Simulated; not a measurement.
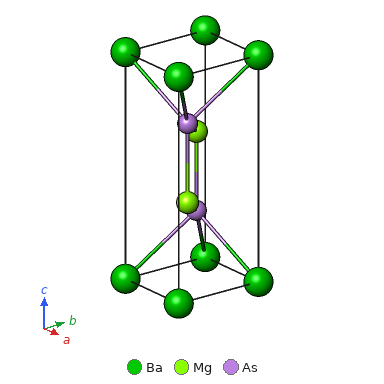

System: BaMg₂As₂, space group P-3m1 (No. 164). The picture shows the cell.

The given structure:
```xyz
5
Lattice="4.4858 0.0000 0.0000 -2.2429 3.8848 0.0000 0.0000 0.0000 7.7563" Properties=species:S:1:pos:R:3 pbc="T T T"
Ba    0.0000    0.0000    0.0000
Mg    2.2429    1.2949    2.9273
Mg    0.0000    2.5899    4.8290
As    2.2429    1.2949    5.6288
As    0.0000    2.5899    2.1275
```

Computed with an electronic-structure code: Born effective charges by linear response at the zone centre, in units of the proton charge, Cartesian axes of the given cell; DFT, r2SCAN, plane waves, PAW. Level: r2SCAN, no spin polarisation.

- periodic directions: 3
- potentials: PAW
- wave cutoff: 500 eV
- k mesh: 6×6×4

Predict the mean Born effective charge of each atom. The cases: Ba; Mg 1; Mg 2; As 1; As 2.

As 1 and As 2 share the largest size, 3.05 e, and the charges add up to 0.00 e. Ba is the most anisotropic: its diagonal components run from 2.38 to 3.22 e. The Born charge xx, in e, is 2.383 for Ba, 1.780 for Mg 1, 1.780 for Mg 2, −2.972 for As 1 and −2.972 for As 2. The Born charge zz, in e, is 3.224 for Ba, 1.594 for Mg 1, 1.594 for Mg 2, −3.206 for As 1 and −3.206 for As 2.

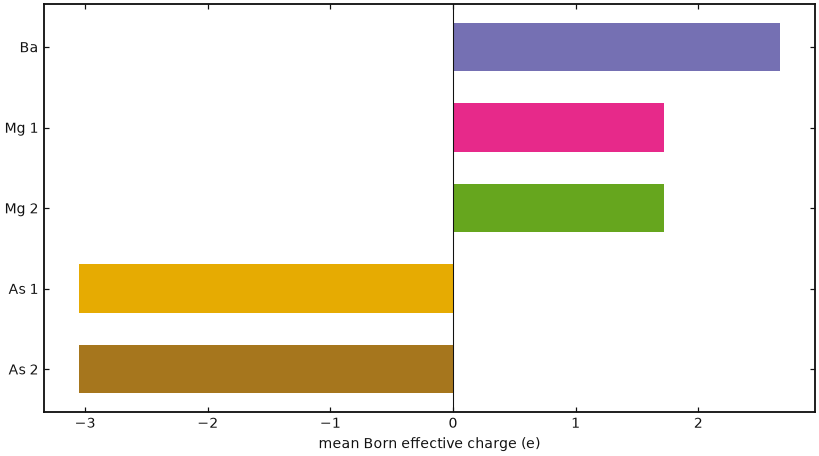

Timing: the run behind this (5 atoms in its input) took 2.9 min (wall time) on 4 threads of Intel Xeon Platinum 8488C (Sapphire Rapids), with a peak memory of 3 GiB. Launch command: `dft run input.yaml --threads 4 --pin off --max-ram 5529MiB --backend cpu --events-out ev --progress --plain --runs-dir out`. The host was shared with other jobs. The program was a development build.
